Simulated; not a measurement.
**Run report: CHSiTe, single-point calculation**

The run: single-point calculation of CHSiTe, multiplicity 2. Method and program: UKS wB97M-V/def2-TZVPP.

The geometry comes from this level: PBE0-D4/def2-TZVP.

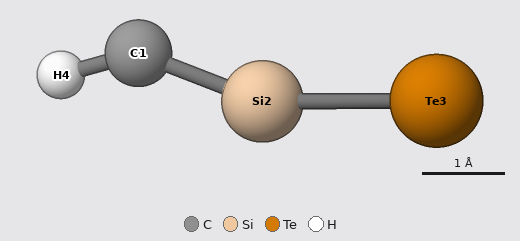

Fig. 1: The structure as given in the input (ball-and-stick view, seen at a tilt; atoms are numbered from 1 in the order of the input). Bond lengths as drawn: C–H 1.08 Å, C–Si 1.68 Å and Si–Te 2.28 Å.

**Input**
```yaml
crystal:
  periodic: [false, false, false]
  atoms:
    - {symbol: C, position_ang: [-0.139839, 0.951128, -0.634906]}
    - {symbol: Si, position_ang: [-0.009453, -0.436491, 0.298846]}
    - {symbol: Te, position_ang: [0.992820, -2.173704, 1.382668]}
    - {symbol: H, position_ang: [-0.843528, 1.659066, -1.046608]}
basis:
  gaussian: {orbitals: def2-TZVPP}
magnetization: {spin_polarized: true, initial_magnetization: 1}
hamiltonian: {xc: {name: wB97M-V}}
```

Run on 2 threads of Intel Xeon, 11 GiB of memory available, shared host.

Launched with:
```bash
dft run in.yaml --threads 2 --pin off --events-out ev --progress --plain --max-ram 4352MiB
```

**The program's output**
```
Functional definition: wB97M-V
  name "wB97M-V"
  cite "Mardirossian & Head-Gordon, J. Chem. Phys. 144, 214110 (2016) doi:10.1063/1.4952647"
  cite "Becke, J. Chem. Phys. 107, 8554 (1997) doi:10.1063/1.475007"
  cite "Vydrov & Van Voorhis, J. Chem. Phys. 133, 244103 (2010) doi:10.1063/1.3521275"
  # Of w^i u^j: cxij and so on, Table III.
  parameter omega = 0.3/bohr
  parameter cx = 0.15
  parameter cx01 = 1.007
  parameter cx10 = 0.259
  parameter css00 = 0.443
  parameter css04 = -1.437
  parameter css10 = -4.535
  parameter css20 = -3.390
  parameter css43 = 4.278
  parameter cos00 = 1.000
  parameter cos10 = 1.358
  parameter cos20 = 2.924
  parameter cos21 = -8.812
  parameter cos60 = -1.390
  parameter cos61 = 9.142
  parameter b = 6.0
  parameter c = 0.01
  gx(w, u) = 1 - cx + cx01*u + cx10*w
  gss(w, u) = css00 + css04*u^4 + css10*w + css20*w^2 + css43*w^4*u^3
  gos(w, u) = cos00 + cos10*w + (cos20 + cos21*u)*w^2 + (cos60 + cos61*u)*w^6
  exchange = spin_sum(e_x_unif_sr(omega)*gx(b97_w, b97_u_x)) + cx*exact_x_sr(omega) + exact_x_lr(omega)
  correlation = spin_sum(e_c_pw_mod_same_spin*gss(b97_w, b97_u_same))
      + integral(e_c_pw_mod_opposite_spin*gos(b97_w_opposite, b97_u_opposite)) + vv10(b, c)
941 factors; their error is unknown
192 factors; integrals over basis functions are off by at most 7.2e-5 eV
mean field evaluation 1: about -16211.7060 eV, gradient 3.7e1 eV
mean field evaluation 2: about -16195.2727 eV, gradient 5.8e1 eV
mean field evaluation 4: about -16219.5136 eV, gradient 2.8e0 eV
mean field evaluation 8: about -16219.7261 eV, gradient 4.4e-1 eV
mean field evaluation 16: about -16219.7913 eV, gradient 9.2e-3 eV
mean field evaluation 32: about -16219.7913 eV, gradient 5.1e-5 eV
mean field -16219.79129928 eV, -596.0663360791 hartree, gradient 6.2e-6 eV, S^2 0.785579; 5 other end points of the search recorded, 0 dependent functions left out
reference -16219.79133702 eV, -596.0663374660 hartree; 23, 22 occupied and 114, 115 virtual orbitals, 941 factors
Total energy: -16219.79133702 eV, -596.0663374660 hartree
```

**Results in brief**

```csv
quantity,value
outcome,converged
total energy,−16219.7913 eV
⟨S²⟩,0.786
SCF solution under orbital rotations,stable
wall time,27 s (CPU time 52 s)
peak memory,0.64 GiB
```
